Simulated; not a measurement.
**CH2N (doublet): one geometry, many settings at distance H1–H2 along a hydrogen transfer = 0.936 Å**

What do other methods and options give for CH2N (doublet) at this geometry, and how long do they take?

Computed with an electronic-structure code, Gaussian basis. Level: the settings change from run to run.

6 further runs of the same task are left out: 1 for a known fault of the program, 1 for a mislabelled method, 4 that didn't finish.

**1. What is computed**

The geometry derives from fragments relaxed apart (PBE0/def2-TZVP) and kept rigid, so it is no stationary point. A hydrogen atom is moved between rigid fragments.

4 atoms, charge 0, spin multiplicity 2.

Atoms are counted from 1 here; the program's logs count them from 0.

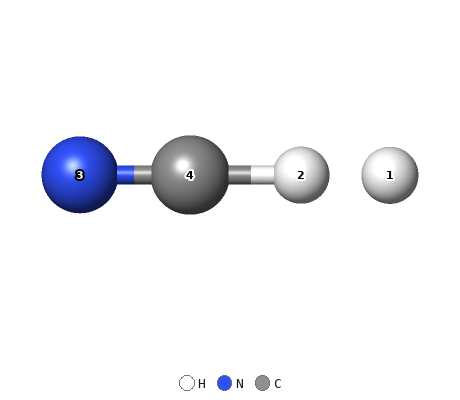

The structure; hydrogen white, nitrogen blue, carbon grey; atoms are numbered from 1 in the order of the file.

Coordinates:

```
H     0.0000    0.0000   -1.5755
H     0.0000    0.0000   -0.6395
N     0.0000    0.0000    1.6876
C     0.0000    0.0000    0.5275
```

**2. HF/STO-3G**

File in.yaml:

```yaml
crystal:
  periodic: [false, false, false]
  atoms:
    - {symbol: H, position_ang: [0.000000, 0.000000, -1.575521]}
    - {symbol: H, position_ang: [0.000000, 0.000000, -0.639521]}
    - {symbol: N, position_ang: [0.000000, 0.000000, 1.687563]}
    - {symbol: C, position_ang: [0.000000, 0.000000, 0.527479]}
basis:
  gaussian: {orbitals: STO-3G}
magnetization: {spin_polarized: false, initial_magnetization: 1}
hamiltonian: {xc: hf}
accuracy: high
output: {orbitals: {seedname: orbitals}}
```

Launch:

```
$ dft run in.yaml --threads 1 --pin off --events-out ev --progress --plain --max-ram 2393MiB
```

The log of the run:

```text
Functional definition: HF
  name "HF"
  cite "Fock, Z. Phys. 61, 126 (1930) doi:10.1007/BF01340294"
  parent pbe
  exchange = exact_x
  correlation = 0
187 factors; integrals over basis functions are off by at most 4.4e-8 eV
mean field evaluation 1: about -2503.3760 eV, gradient 2.8e1 eV
mean field evaluation 2: about -2503.3962 eV, gradient 2.8e1 eV
mean field evaluation 4: about -2505.9941 eV, gradient 3.1e0 eV
mean field evaluation 8: about -2506.1017 eV, gradient 8.8e-4 eV
mean field -2506.10167684 eV, -92.0975379271 hartree, gradient 3.0e-8 eV, S^2 0.750000; 0 other end points of the search recorded, 0 dependent functions left out
reference -2506.10167684 eV, -92.0975379271 hartree; 8, 7 occupied and 4, 5 virtual orbitals, 187 factors
Total energy: -2506.10167684 eV, -92.0975379271 hartree
```

Wall time 0.12 s (1 thread of Intel Xeon Platinum 8488C, shared host).

**3. BCCD on ROHF/STO-3G**

in.yaml, as its differences from that of step 2:

```diff
@@ -10,4 +10,2 @@
 magnetization: {spin_polarized: false, initial_magnetization: 1}
-hamiltonian: {xc: hf}
-accuracy: high
-output: {orbitals: {seedname: orbitals}}
+correlation: {method: bccd, electrons: outside_noble_gas, diis_vectors: 4}
```

The command is unchanged.

The log of the run (excerpt; [...] marks lines left out):

```text
Functional definition: HF
  name "HF"
  cite "Fock, Z. Phys. 61, 126 (1930) doi:10.1007/BF01340294"
  parent pbe
[...]
157 factors; integrals over basis functions are off by at most 2.9e-5 eV
[...]
mean field -2506.10165167 eV, -92.0975370021 hartree, gradient 5.6e-6 eV, S^2 0.750000; 0 other end points of the search recorded, 0 dependent functions left out
[...]
2 core orbitals not correlated: weight in the atoms' cores, before any rotation towards them, 1.000 or more for the frozen orbitals, at most 0.000 for the correlated occupied ones
reference -2506.10165167 eV, -92.0975370021 hartree; 6, 5 occupied and 4, 5 virtual orbitals, 157 factors
second order -4.35757893 eV of doubles, -0.07521226 eV of singles
cycle   1  -4.42327168 eV  change    1.3e-2 eV  update   6.9e-2
[...]
cycle  14  -4.75832535 eV  change   -1.4e-6 eV  update   8.8e-6
Total energy: -2510.85997702 eV, -92.2724022336 hartree
```

It took 0.48 s on 1 thread of Intel Xeon Platinum 8488C, shared host.

From the report: correlation -4.7583 eV; largest double amplitude 0.14.

**4. CCSD/def2-SVP**

in.yaml, as its differences from that of step 3:

```diff
@@ -8,4 +8,5 @@
 basis:
-  gaussian: {orbitals: STO-3G}
+  gaussian: {orbitals: def2-SVP, fitting: {mean_field: def2-universal-jkfit}}
 magnetization: {spin_polarized: false, initial_magnetization: 1}
-correlation: {method: bccd, electrons: outside_noble_gas, diis_vectors: 4}
+hamiltonian: {xc: {name: PBE}}
+correlation: {method: ccsd, electrons: outside_noble_gas}
```

The command is unchanged.

The log of the run (excerpt; [...] marks lines left out):

```text
Functional definition: PBE
  name "PBE"
  cite "Perdew, Burke & Ernzerhof, Phys. Rev. Lett. 77, 3865 (1996) doi:10.1103/PhysRevLett.77.3865"
  parent pbe
[...]
188 factors; integrals over basis functions are off by at most 3.1e-1 eV
[...]
mean field -2550.03966828 eV, -93.7122293303 hartree, gradient 3.9e-6 eV, S^2 0.750000; 2 other end points of the search recorded, 0 dependent functions left out
2 core orbitals not correlated: weight in the atoms' cores, before any rotation towards them, 1.000 or more for the frozen orbitals, at most 0.000 for the correlated occupied ones
reference -2536.83531342 eV, -93.2269782393 hartree; 6, 5 occupied and 30, 31 virtual orbitals, 188 factors
second order -8.73911486 eV of doubles, -0.46263439 eV of singles
cycle   1  -8.43631713 eV  change    7.6e-1 eV  update   1.0e-1
[...]
cycle  14  -8.94185218 eV  change   -2.6e-6 eV  update   1.1e-6
Total energy: -2545.77716560 eV, -93.5555852461 hartree
```

It took 1.9 s on 1 thread of Intel Xeon Platinum 8488C, shared host.

From the report: correlation -8.9419 eV; T1 0.023; largest double amplitude 0.10. The orbitals are Kohn-Sham ones, so correlation energy and T1 don't compare with those on Hartree-Fock orbitals.

**5. CISD/cc-pVDZ**

in.yaml, as its differences from that of step 4:

```diff
@@ -8,5 +8,5 @@
 basis:
-  gaussian: {orbitals: def2-SVP, fitting: {mean_field: def2-universal-jkfit}}
+  gaussian: {orbitals: cc-pVDZ}
 magnetization: {spin_polarized: false, initial_magnetization: 1}
-hamiltonian: {xc: {name: PBE}}
-correlation: {method: ccsd, electrons: outside_noble_gas}
+correlation: {active_space: {ras: {orbitals: [5, 1, 30], electrons: 11, max_holes: 2, max_particles: 2}, fixed_orbitals: true}}
+scf: {lower_state_search: off}
```

The command is unchanged.

The log of the run:

```text
Functional definition: HF
  name "HF"
  cite "Fock, Z. Phys. 61, 126 (1930) doi:10.1007/BF01340294"
  parent pbe
  exchange = exact_x
  correlation = 0
these checks for a lower state are left out or cut short: stability, starts, cluster_reference, orbital_swaps, neighbouring_geometries, increment
359 factors; integrals over basis functions are off by at most 5.8e-4 eV
mean field evaluation 1: about -2537.4225 eV, gradient 2.5e1 eV
mean field evaluation 2: about -2537.4248 eV, gradient 2.5e1 eV
mean field evaluation 4: about -2539.5157 eV, gradient 3.7e0 eV
mean field evaluation 8: about -2539.6570 eV, gradient 1.2e-1 eV
mean field -2539.65711367 eV, -93.3306774859 hartree, gradient 1.4e-6 eV, S^2 0.750000; 0 other end points of the search recorded, 0 dependent functions left out
reference -2539.65711367 eV, -93.3306774859 hartree; 8, 7 occupied and 30, 31 virtual orbitals, 359 factors
state -2547.44960888 eV, -93.6170464030 hartree
Total energy: -2547.44960888 eV, -93.6170464030 hartree
Checks for a lower state left out: stability, starts, cluster_reference, orbital_swaps, neighbouring_geometries, increment
```

Run time: 2.8 s. Hardware: 1 thread of Intel Xeon Platinum 8488C, shared host.

From the report: 16,422 determinants.

**6. All runs side by side**

Where basis and cores are those of an earlier UCCSDT(Q)/cc-pVDZ run (-2548.5463 eV), and the state is the same kind, the miss against it is given.

```
                          level         correlated  functions  energy (eV)  from UCCSDT(Q) (meV)    time
                      HF/STO-3G                            12   -2506.1017                        0.12 s
            BCCD on ROHF/STO-3G  outside noble gas         12   -2510.8600                        0.48 s
CCSD/def2-SVP (on PBE orbitals)  outside noble gas         38   -2545.7772                         1.9 s
                   CISD/cc-pVDZ  outside noble gas         38   -2547.4496                1096.7   2.8 s
```

**7. Outcome**

| quantity | value |
| --- | --- |
| runs | 4 |
| quickest | HF/STO-3G, 0.12 s |
| slowest | CISD/cc-pVDZ, 2.8 s |

What this shows: Total energies in different bases, with other cores or another treatment of relativity can't be set against each other. CISD/cc-pVDZ took 23 times as long as HF/STO-3G; the jobs differ in more than the method.
